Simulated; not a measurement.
Geometry relaxation, with input and output: HgTe (part 1 of 2)

System: HgTe (P3₁21, 6 atoms in the cell).
Method: DFT, r2SCAN+rVV10, plane waves, PAW, no spin polarisation.

The structure derives from a Materials Project entry. The geometry comes from this level: pbe-d3bj.

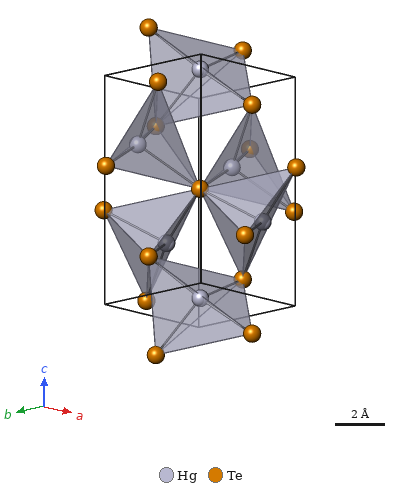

**Figure 1.** The structure as given in the input (polyhedral view of the cell of the calculation, seen at an oblique angle; polyhedra are completed across the faces of the cell). An atom can appear more than once, as a periodic image.

**The input**
```yaml
crystal:
  lattice:
    - [4.5180487524, 0.0, 0.0]
    - [-2.2590243762, 3.9127449952, 0.0]
    - [0.0, 0.0, 10.2783156172]
  atoms:
    - { symbol: Hg, position: [0.3436468618, 0.3436468618, 0.0] }
    - { symbol: Hg, position: [0.0, 0.6563531382, 0.6666666667] }
    - { symbol: Hg, position: [0.6563531382, 0.0, 0.3333333333] }
    - { symbol: Te, position: [0.4565308875, 0.4565308875, 0.5] }
    - { symbol: Te, position: [0.0, 0.5434691125, 0.1666666667] }
    - { symbol: Te, position: [0.5434691125, 0.0, 0.8333333333] }
kpoints:
  mp_grid: { grid: [6, 6, 2] }
hamiltonian:
  xc: r2scan
  dispersion: rvv10
scf:
  occupations: { method: fermi_dirac, width: 0.02 }
relax:
  f_tol: 0.005
  cell: {}
output:
  write_density: true
  write_potential: true
  elf: true
  volumetric_format: npy
```

Run on 4 threads of Arm Neoverse V1, 24 GiB of memory available, shared host.

Launched with:
```bash
dft run input.yaml --threads 4 --pin off --max-ram 5529MiB --backend cpu --events-out ev --progress --plain --runs-dir out
```

**The program's output**
```
Engine: dft, aarch64-unknown-linux-gnu
Pseudopotentials: kind: paw
Pseudopotential: Hg, paw, valence charge 20, recommended cutoff 500 eV (meta_gga), Hg.paw
Pseudopotential: Te, paw, valence charge 16, recommended cutoff 500 eV (meta_gga), Te.paw
Functional definition: r2SCAN+rVV10
  parameter k0 = 0.174
  parameter k1 = 0.065
  parameter a1 = 4.9479
  exchange = r2scan_x(k0 = k0, k1 = k1, a1 = a1)
  correlation = r2scan_c + rvv10(11.95, 0.0093)
Crystal: 6 atoms, lattice volume = 181.700 Å³
Basis set: ecut = 500 eV, 4627 PW (Γ), exchange–correlation on 160×160×360 points (64 copies of the dense FFT grid, shifted against one another)
Bands: 65, of which v1, the nominal top of the filled ones, is band 54 counted from 1 (53 counted from 0)
Symmetry: 6 space group operations
Space group: P3121 (ITA 152), of the structure as read, at distance tolerance 5.7e-5 Å
k-points: 14 of 72 (time reversal used)
Non-local potential: Hg, projectors of the file, l = 0: 3, l = 1: 2, l = 2: 2, l = 3: 1
Non-local potential: Te, projectors of the file, l = 0: 2, l = 1: 2, l = 2: 2, l = 3: 2
PAW form: soft (Blöchl's): semilocal exchange-correlation on the pseudo side does not see the compensation charge
rVV10 density: all electrons in the spheres
PAW frozen core: Hg, regenerated for the run's functional (the file was generated under x = pbe(κ = 0.804, μ = 0.2195149727645171), c = pbe(β = 0.06672455060314922))
PAW frozen core: Te, regenerated for the run's functional (the file was generated under x = pbe(κ = 0.804, μ = 0.2195149727645171), c = pbe(β = 0.06672455060314922))
PAW one-centre angular grid: Hg, 590 points (default); XC on 160 Gauss nodes
PAW one-centre angular grid: Te, 590 points (default); XC on 160 Gauss nodes
Initial density: superposition of atomic densities (neutral atoms: chi_scale 0, normalization atom), corrected by the library's trained network
Initial wavefunctions: pseudopotential atomic-orbital guess
Functional: x = r2scan, c = r2scan + rvv10(b = 11.95, C = 0.0093); τ floored in thin density (d = 2e-4 eV/Å³)
SCF iter   1: F=—  HF=-62453.203650 eV  |F-HF|=—  |Δ(HF+E_count)|=         —  Δρ=6.21e-3  dr2=4.37e-2  dr2_τ=4.55e-2  ethr=1.77e-3  ⟨swp⟩=6.9  Hψ=3662  notcnv=0  defer=5
preconditioner: auto → Resta (q_TF=auto, 2.502 Å⁻¹)  ε∞=4.5  [insulator: Δε(μ)=0.606 eV  Ē_g=10.823 eV  σ=0.020 eV  W_gap=1.00  n_scr=50 (ndim 8)  ℏωp=20.2 eV  f_vac=0.047  D(μ)=0.00/eV (n_scr^D=0)  ε∞_Penn≈4.5]
SCF iter   2: F=—  HF=-62453.222696 eV  |F-HF|=—  |Δ(HF+E_count)|=   1.90e-2  Δρ=3.05e-3  dr2=7.03e-3  dr2_τ=2.04e-3  ethr=4.04e-5  ⟨swp⟩=3.0  Hψ=1581  notcnv=0  defer=55
SCF iter   3: F=—  HF=-62453.226616 eV  |F-HF|=—  |Δ(HF+E_count)|=   3.92e-3  Δρ=9.32e-4  dr2=8.43e-4  dr2_τ=4.33e-5  ethr=6.51e-6  ⟨swp⟩=2.0  Hψ=1288  notcnv=0  defer=55
SCF iter   4: F=—  HF=-62453.227132 eV  |F-HF|=—  |Δ(HF+E_count)|=   5.17e-4  Δρ=1.28e-4  dr2=2.44e-5  dr2_τ=3.99e-6  ethr=7.81e-7  ⟨swp⟩=2.0  Hψ=1233  notcnv=0  defer=55
SCF iter   5: F=—  HF=-62453.227003 eV  |F-HF|=—  |Δ(HF+E_count)|=   1.30e-4  Δρ=4.98e-5  dr2=3.59e-6  dr2_τ=2.67e-7  ethr=2.26e-8  ⟨swp⟩=2.0  Hψ=1443  notcnv=0  defer=55
SCF iter   6: F=—  HF=-62453.227006 eV  |F-HF|=—  |Δ(HF+E_count)|=   2.84e-6  Δρ=1.03e-5  dr2=1.78e-7  dr2_τ=1.38e-8  ethr=3.32e-9  ⟨swp⟩=3.0  Hψ=1674  notcnv=0  defer=55
SCF iter   7: F=-62453.227006 eV  HF=-62453.227006 eV  |F-HF|=3.78e-9  |Δ(HF+E_count)|=   2.34e-7  Δρ=2.22e-6  dr2=1.19e-8  dr2_τ=5.13e-10  ethr=9.26e-11  ⟨swp⟩=9.4  Hψ=5587  notcnv=0
SCF 1 converged in 7 iterations: F = -62453.227006 eV  dr2 = 1.19e-8
  greatest PAW one-centre occupation: 1.001 electrons in one spin orbital (limit 2), on the Hg atom at site 2 (counted from 0), in its partial waves of l = 0
relax step   1: F+E_penalty+E_count = -62453.22700592 eV  Δ(F+E_penalty+E_count) = +0.000e0 eV  max|allowed force component| = 1.577e-1 eV/Å  Δτ_max = 0.0000 Å  P = +0.002 GPa  Ω = 181.700 Å³  (7 SCF iters, dr2 threshold 1.00e-7 eV, accepted)
Crystal: 6 atoms, lattice volume = 186.133 Å³
Basis set: ecut = 500 eV, 4747 PW (Γ), exchange–correlation on 160×160×360 points (64 copies of the dense FFT grid, shifted against one another)
rVV10 density: all electrons in the spheres
Initial density: handed on by an earlier stage of this run
Initial wavefunctions: those handed on with the density
iter 1 solved again at ethr=5.32e-6 eV; its pass at ethr=3.10e-3 eV (dr2=5.74e-3 eV) is discarded
SCF iter   1: F=—  HF=-62452.970193 eV  |F-HF|=—  |Δ(HF+E_count)|=         —  Δρ=2.53e-3  dr2=6.17e-3  dr2_τ=2.95e-1  ethr=5.32e-6  ⟨swp⟩=3.2  Hψ=4585  notcnv=0
preconditioner: auto → Resta (q_TF=auto, 2.492 Å⁻¹)  ε∞=4.5  [insulator: Δε(μ)=0.570 eV  Ē_g=10.715 eV  σ=0.020 eV  W_gap=1.00  n_scr=50 (ndim 8)  ℏωp=20.0 eV  f_vac=0.055  D(μ)=0.00/eV (n_scr^D=0)  ε∞_Penn≈4.5]
SCF iter   2: F=—  HF=-62453.232744 eV  |F-HF|=—  |Δ(HF+E_count)|=   2.63e-1  Δρ=1.77e-3  dr2=4.09e-3  dr2_τ=1.33e-4  ethr=5.32e-6  ⟨swp⟩=3.2  Hψ=2069  notcnv=0
SCF iter   3: F=—  HF=-62453.233223 eV  |F-HF|=—  |Δ(HF+E_count)|=   4.79e-4  Δρ=7.55e-4  dr2=6.96e-4  dr2_τ=5.08e-5  ethr=3.78e-6  ⟨swp⟩=2.3  Hψ=1502  notcnv=0
SCF iter   4: F=—  HF=-62453.233508 eV  |F-HF|=—  |Δ(HF+E_count)|=   2.85e-4  Δρ=1.13e-4  dr2=2.27e-5  dr2_τ=5.32e-6  ethr=6.44e-7  ⟨swp⟩=2.0  Hψ=1244  notcnv=0
SCF iter   5: F=—  HF=-62453.233363 eV  |F-HF|=—  |Δ(HF+E_count)|=   1.45e-4  Δρ=5.22e-5  dr2=5.13e-6  dr2_τ=2.85e-7  ethr=2.10e-8  ⟨swp⟩=2.0  Hψ=1288  notcnv=0
SCF iter   6: F=—  HF=-62453.233365 eV  |F-HF|=—  |Δ(HF+E_count)|=   2.54e-6  Δρ=1.81e-5  dr2=7.47e-7  dr2_τ=2.89e-8  ethr=4.75e-9  ⟨swp⟩=2.0  Hψ=1288  notcnv=0
SCF iter   7: F=-62453.233365 eV  HF=-62453.233366 eV  |F-HF|=4.65e-8  |Δ(HF+E_count)|=   7.48e-8  Δρ=8.59e-6  dr2=1.48e-7  dr2_τ=3.47e-9  ethr=5.56e-10  ⟨swp⟩=10.0  Hψ=6394  notcnv=0
SCF 2 converged in 7 iterations: F = -62453.233365 eV  dr2 = 1.48e-7
relax step   2: F+E_penalty+E_count = -62453.23336549 eV  Δ(F+E_penalty+E_count) = -6.360e-3 eV  max|allowed force component| = 9.678e-2 eV/Å  Δτ_max = 0.0826 Å  P = +0.001 GPa  Ω = 186.133 Å³  energy of the carried Pulay correction = -1.074e-3 eV  (7 SCF iters, dr2 threshold 6.00e-7 eV, accepted)
Crystal: 6 atoms, lattice volume = 184.576 Å³
Basis set: ecut = 500 eV, 4675 PW (Γ), exchange–correlation on 160×160×360 points (64 copies of the dense FFT grid, shifted against one another)
rVV10 density: all electrons in the spheres
iter 1 solved again at ethr=1.43e-6 eV; its pass at ethr=3.10e-3 eV (dr2=1.55e-3 eV) is discarded
SCF iter   1: F=—  HF=-62453.126397 eV  |F-HF|=—  |Δ(HF+E_count)|=         —  Δρ=1.56e-3  dr2=1.79e-3  dr2_τ=2.22e-1  ethr=1.43e-6  ⟨swp⟩=2.8  Hψ=4546  notcnv=0
preconditioner: auto → Resta (q_TF=auto, 2.495 Å⁻¹)  ε∞=4.5  [insulator: Δε(μ)=0.668 eV  Ē_g=10.746 eV  σ=0.020 eV  W_gap=1.00  n_scr=50 (ndim 8)  ℏωp=20.1 eV  f_vac=0.052  D(μ)=0.00/eV (n_scr^D=0)  ε∞_Penn≈4.5]
SCF iter   2: F=—  HF=-62453.240285 eV  |F-HF|=—  |Δ(HF+E_count)|=   1.14e-1  Δρ=9.13e-4  dr2=1.41e-3  dr2_τ=1.26e-4  ethr=1.43e-6  ⟨swp⟩=3.0  Hψ=2123  notcnv=0
SCF iter   3: F=—  HF=-62453.240353 eV  |F-HF|=—  |Δ(HF+E_count)|=   6.81e-5  Δρ=5.99e-4  dr2=5.93e-4  dr2_τ=2.89e-5  ethr=1.30e-6  ⟨swp⟩=1.0  Hψ=910  notcnv=0
SCF iter   4: F=—  HF=-62453.240490 eV  |F-HF|=—  |Δ(HF+E_count)|=   1.37e-4  Δρ=8.10e-5  dr2=1.07e-5  dr2_τ=1.03e-6  ethr=5.49e-7  ⟨swp⟩=2.0  Hψ=1246  notcnv=0
SCF iter   5: F=—  HF=-62453.240377 eV  |F-HF|=—  |Δ(HF+E_count)|=   1.13e-4  Δρ=1.98e-5  dr2=1.01e-6  dr2_τ=1.45e-7  ethr=9.93e-9  ⟨swp⟩=2.0  Hψ=1582  notcnv=0
SCF iter   6: F=-62453.240377 eV  HF=-62453.240377 eV  |F-HF|=2.43e-8  |Δ(HF+E_count)|=   2.36e-7  Δρ=6.71e-6  dr2=1.03e-7  dr2_τ=7.96e-9  ethr=5.42e-10  ⟨swp⟩=9.9  Hψ=6078  notcnv=0
SCF 3 converged in 6 iterations: F = -62453.240377 eV  dr2 = 1.03e-7
relax step   3: F+E_penalty+E_count = -62453.24037700 eV  Δ(F+E_penalty+E_count) = -7.012e-3 eV  max|allowed force component| = 2.881e-2 eV/Å  Δτ_max = 0.0299 Å  P = +0.001 GPa  Ω = 184.576 Å³  energy of the carried Pulay correction = -6.999e-4 eV  (6 SCF iters, dr2 threshold 5.85e-7 eV, accepted)
Crystal: 6 atoms, lattice volume = 185.340 Å³
Basis set: ecut = 500 eV, 4711 PW (Γ), exchange–correlation on 160×160×360 points (64 copies of the dense FFT grid, shifted against one another)
rVV10 density: all electrons in the spheres
iter 1 solved again at ethr=1.03e-6 eV; its pass at ethr=3.10e-3 eV (dr2=1.12e-3 eV) is discarded
SCF iter   1: F=—  HF=-62453.184684 eV  |F-HF|=—  |Δ(HF+E_count)|=         —  Δρ=1.08e-3  dr2=1.27e-3  dr2_τ=1.12e-1  ethr=1.03e-6  ⟨swp⟩=3.0  Hψ=4029  notcnv=0
preconditioner: auto → Resta (q_TF=auto, 2.493 Å⁻¹)  ε∞=4.5  [insulator: Δε(μ)=0.685 eV  Ē_g=10.727 eV  σ=0.020 eV  W_gap=1.00  n_scr=50 (ndim 8)  ℏωp=20.0 eV  f_vac=0.053  D(μ)=0.00/eV (n_scr^D=0)  ε∞_Penn≈4.5]
SCF iter   2: F=—  HF=-62453.241401 eV  |F-HF|=—  |Δ(HF+E_count)|=   5.67e-2  Δρ=5.07e-4  dr2=5.26e-4  dr2_τ=8.91e-5  ethr=1.03e-6  ⟨swp⟩=3.0  Hψ=2081  notcnv=0
SCF iter   3: F=—  HF=-62453.241409 eV  |F-HF|=—  |Δ(HF+E_count)|=   8.14e-6  Δρ=3.74e-4  dr2=2.63e-4  dr2_τ=1.64e-5  ethr=4.87e-7  ⟨swp⟩=1.0  Hψ=910  notcnv=0
SCF iter   4: F=—  HF=-62453.241444 eV  |F-HF|=—  |Δ(HF+E_count)|=   3.49e-5  Δρ=1.58e-4  dr2=2.51e-5  dr2_τ=4.29e-6  ethr=2.44e-7  ⟨swp⟩=2.0  Hψ=1245  notcnv=0
SCF iter   5: F=—  HF=-62453.241320 eV  |F-HF|=—  |Δ(HF+E_count)|=   1.25e-4  Δρ=7.96e-5  dr2=1.32e-5  dr2_τ=3.64e-7  ethr=2.32e-8  ⟨swp⟩=2.0  Hψ=1582  notcnv=0
SCF iter   6: F=—  HF=-62453.241319 eV  |F-HF|=—  |Δ(HF+E_count)|=   1.13e-6  Δρ=4.91e-5  dr2=5.96e-6  dr2_τ=7.25e-8  ethr=1.22e-8  ⟨swp⟩=1.0  Hψ=910  notcnv=0
SCF iter   7: F=—  HF=-62453.241318 eV  |F-HF|=—  |Δ(HF+E_count)|=   7.45e-7  Δρ=2.39e-5  dr2=1.52e-6  dr2_τ=1.72e-8  ethr=5.52e-9  ⟨swp⟩=1.0  Hψ=910  notcnv=0
SCF iter   8: F=—  HF=-62453.241318 eV  |F-HF|=—  |Δ(HF+E_count)|=   2.01e-7  Δρ=9.45e-6  dr2=2.35e-7  dr2_τ=3.36e-9  ethr=1.41e-9  ⟨swp⟩=2.0  Hψ=1104  notcnv=0
SCF iter   9: F=-62453.241318 eV  HF=-62453.241318 eV  |F-HF|=1.68e-8  |Δ(HF+E_count)|=   2.73e-8  Δρ=3.67e-6  dr2=3.80e-8  dr2_τ=6.05e-10  ethr=4.80e-11  ⟨swp⟩=7.4  Hψ=5801  notcnv=0
SCF 4 converged in 9 iterations: F = -62453.241318 eV  dr2 = 3.80e-8
relax step   4: F+E_penalty+E_count = -62453.24131760 eV  Δ(F+E_penalty+E_count) = -9.406e-4 eV  max|allowed force component| = 2.120e-2 eV/Å  Δτ_max = 0.0143 Å  P = -0.098 GPa  Ω = 185.340 Å³  energy of the carried Pulay correction = -8.840e-4 eV  (9 SCF iters, dr2 threshold 5.19e-8 eV, accepted)
Crystal: 6 atoms, lattice volume = 185.260 Å³
Basis set: ecut = 500 eV, 4699 PW (Γ), exchange–correlation on 160×160×360 points (64 copies of the dense FFT grid, shifted against one another)
rVV10 density: all electrons in the spheres
iter 1 solved again at ethr=3.52e-6 eV; its pass at ethr=3.10e-3 eV (dr2=3.80e-3 eV) is discarded
SCF iter   1: F=—  HF=-62453.019037 eV  |F-HF|=—  |Δ(HF+E_count)|=         —  Δρ=2.13e-3  dr2=4.43e-3  dr2_τ=4.72e-1  ethr=3.52e-6  ⟨swp⟩=2.9  Hψ=4002  notcnv=0
preconditioner: auto → Resta (q_TF=auto, 2.494 Å⁻¹)  ε∞=4.5  [insulator: Δε(μ)=0.776 eV  Ē_g=10.736 eV  σ=0.020 eV  W_gap=1.00  n_scr=50 (ndim 8)  ℏωp=20.0 eV  f_vac=0.053  D(μ)=0.00/eV (n_scr^D=0)  ε∞_Penn≈4.5]
SCF iter   2: F=—  HF=-62453.242182 eV  |F-HF|=—  |Δ(HF+E_count)|=   2.23e-1  Δρ=9.80e-4  dr2=1.88e-3  dr2_τ=3.25e-4  ethr=3.52e-6  ⟨swp⟩=3.0  Hψ=2256  notcnv=0
SCF iter   3: F=—  HF=-62453.242190 eV  |F-HF|=—  |Δ(HF+E_count)|=   8.14e-6  Δρ=7.17e-4  dr2=9.24e-4  dr2_τ=6.25e-5  ethr=1.74e-6  ⟨swp⟩=1.0  Hψ=910  notcnv=0
SCF iter   4: F=—  HF=-62453.242339 eV  |F-HF|=—  |Δ(HF+E_count)|=   1.48e-4  Δρ=2.80e-4  dr2=8.13e-5  dr2_τ=1.37e-5  ethr=8.55e-7  ⟨swp⟩=2.0  Hψ=1246  notcnv=0
SCF iter   5: F=—  HF=-62453.242394 eV  |F-HF|=—  |Δ(HF+E_count)|=   5.57e-5  Δρ=1.15e-4  dr2=2.55e-5  dr2_τ=1.03e-6  ethr=7.53e-8  ⟨swp⟩=2.0  Hψ=1582  notcnv=0
SCF iter   6: F=—  HF=-62453.242258 eV  |F-HF|=—  |Δ(HF+E_count)|=   1.36e-4  Δρ=6.72e-5  dr2=1.04e-5  dr2_τ=1.54e-7  ethr=2.36e-8  ⟨swp⟩=1.0  Hψ=910  notcnv=0
SCF iter   7: F=—  HF=-62453.242257 eV  |F-HF|=—  |Δ(HF+E_count)|=   1.16e-6  Δρ=3.01e-5  dr2=2.34e-6  dr2_τ=3.24e-8  ethr=9.66e-9  ⟨swp⟩=1.6  Hψ=1126  notcnv=0
SCF iter   8: F=—  HF=-62453.242256 eV  |F-HF|=—  |Δ(HF+E_count)|=   3.19e-7  Δρ=1.21e-5  dr2=3.95e-7  dr2_τ=5.03e-9  ethr=2.17e-9  ⟨swp⟩=2.1  Hψ=1079  notcnv=0
SCF iter   9: F=-62453.242256 eV  HF=-62453.242256 eV  |F-HF|=1.15e-8  |Δ(HF+E_count)|=   5.88e-8  Δρ=3.16e-6  dr2=2.70e-8  dr2_τ=4.53e-10  ethr=2.60e-11  ⟨swp⟩=7.4  Hψ=5965  notcnv=0
SCF 5 converged in 9 iterations: F = -62453.242256 eV  dr2 = 2.70e-8
relax step   5: F+E_penalty+E_count = -62453.24225635 eV  Δ(F+E_penalty+E_count) = -9.388e-4 eV  max|allowed force component| = 8.615e-3 eV/Å  Δτ_max = 0.0299 Å  P = +0.096 GPa  Ω = 185.260 Å³  energy of the carried Pulay correction = -8.648e-4 eV  (9 SCF iters, dr2 threshold 2.81e-8 eV, accepted)
Crystal: 6 atoms, lattice volume = 185.573 Å³
rVV10 density: all electrons in the spheres
iter 1 solved again at ethr=2.72e-8 eV; its pass at ethr=3.10e-3 eV (dr2=2.94e-5 eV) is discarded
SCF iter   1: F=—  HF=-62453.241576 eV  |F-HF|=—  |Δ(HF+E_count)|=         —  Δρ=1.14e-4  dr2=1.55e-5  dr2_τ=8.24e-4  ethr=2.72e-8  ⟨swp⟩=3.1  Hψ=3979  notcnv=0
preconditioner: auto → Resta (q_TF=auto, 2.493 Å⁻¹)  ε∞=4.5  [insulator: Δε(μ)=0.742 eV  Ē_g=10.729 eV  σ=0.020 eV  W_gap=1.00  n_scr=50 (ndim 8)  ℏωp=20.0 eV  f_vac=0.054  D(μ)=0.00/eV (n_scr^D=0)  ε∞_Penn≈4.5]
SCF iter   2: F=—  HF=-62453.242404 eV  |F-HF|=—  |Δ(HF+E_count)|=   8.29e-4  Δρ=6.25e-5  dr2=6.99e-6  dr2_τ=5.49e-7  ethr=1.43e-8  ⟨swp⟩=2.9  Hψ=1740  notcnv=0
SCF iter   3: F=—  HF=-62453.242405 eV  |F-HF|=—  |Δ(HF+E_count)|=   1.04e-6  Δρ=4.13e-5  dr2=3.19e-6  dr2_τ=1.63e-7  ethr=6.47e-9  ⟨swp⟩=1.0  Hψ=910  notcnv=0
SCF iter   4: F=-62453.242406 eV  HF=-62453.242406 eV  |F-HF|=2.67e-8  |Δ(HF+E_count)|=   1.06e-6  Δρ=5.77e-6  dr2=5.33e-8  dr2_τ=6.73e-9  ethr=6.50e-11  ⟨swp⟩=8.0  Hψ=6140  notcnv=0
SCF 6 converged in 4 iterations: F = -62453.242406 eV  dr2 = 5.33e-8
relax step   6: F+E_penalty+E_count = -62453.24240625 eV  Δ(F+E_penalty+E_count) = -1.499e-4 eV  max|allowed force component| = 1.241e-3 eV/Å  Δτ_max = 0.0006 Å  P = +0.011 GPa  Ω = 185.573 Å³  energy of the carried Pulay correction = -9.401e-4 eV  (4 SCF iters, dr2 threshold 7.02e-8 eV, accepted)
rVV10 density: all electrons in the spheres
Initial wavefunctions: pseudopotential atomic-orbital guess (no wavefunctions were taken with the density)
iter 1 solved again at ethr=2.90e-7 eV; its pass at ethr=3.10e-3 eV (dr2=3.13e-4 eV) is discarded
SCF iter   1: F=—  HF=-62453.243459 eV  |F-HF|=—  |Δ(HF+E_count)|=         —  Δρ=5.86e-5  dr2=5.92e-7  dr2_τ=4.37e-6  ethr=2.90e-7  ⟨swp⟩=4.1  Hψ=6141  notcnv=0
preconditioner: auto → Resta (q_TF=auto, 2.493 Å⁻¹)  ε∞=4.5  [insulator: Δε(μ)=0.740 eV  Ē_g=10.729 eV  σ=0.020 eV  W_gap=1.00  n_scr=50 (ndim 8)  ℏωp=20.0 eV  f_vac=0.054  D(μ)=0.00/eV (n_scr^D=0)  ε∞_Penn≈4.5]
SCF iter   2: F=—  HF=-62453.243430 eV  |F-HF|=—  |Δ(HF+E_count)|=   2.83e-5  Δρ=2.98e-5  dr2=1.51e-7  dr2_τ=6.63e-7  ethr=5.49e-10  ⟨swp⟩=2.1  Hψ=1644  notcnv=0
SCF iter   3: F=—  HF=-62453.243433 eV  |F-HF|=—  |Δ(HF+E_count)|=   2.66e-6  Δρ=2.34e-6  dr2=5.25e-9  dr2_τ=2.90e-9  ethr=1.40e-10  ⟨swp⟩=2.0  Hψ=1288  notcnv=0
SCF iter   4: F=—  HF=-62453.243433 eV  |F-HF|=—  |Δ(HF+E_count)|=   6.35e-9  Δρ=5.61e-7  dr2=6.19e-10  dr2_τ=1.29e-10  ethr=4.87e-12  ⟨swp⟩=2.0  Hψ=1342  notcnv=0
SCF iter   5: F=-62453.243433 eV  HF=-62453.243433 eV  |F-HF|=2.91e-11  |Δ(HF+E_count)|=  6.04e-10  Δρ=1.83e-7  dr2=5.70e-11  dr2_τ=7.54e-12  ethr=1.00e-12  ⟨swp⟩=5.2  Hψ=4728  notcnv=0
SCF 7 converged in 5 iterations: F = -62453.243433 eV  dr2 = 5.70e-11
relax step   7: F+E_penalty+E_count = -62453.24343311 eV  Δ(F+E_penalty+E_count) = -1.027e-3 eV  max|allowed force component| = 1.366e-3 eV/Å  Δτ_max = 0.0000 Å  P = +0.015 GPa  Ω = 185.573 Å³  stress off target by 3.95e-2 GPa  SCF on the basis re-selected at this cell (its energy is not comparable with the rows above)  (5 SCF iters)
```

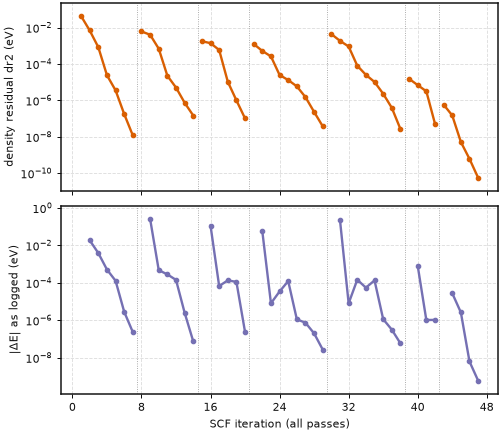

**Figure 2.** Convergence of the self-consistent field: density residual dr2 and size of the energy change against the SCF iteration. The dotted lines part the SCF passes of the relaxation: geometry steps, rejected trials and re-solves on a re-selected basis. The 7 passes take 4 to 9 iterations each, 47 in all.

Run time: the r2SCAN+rVV10 relaxation behind this (6 atoms in its input) took 76 s of wall time on 4 threads of Arm Neoverse V1. The machine was shared, and the program was a development build.
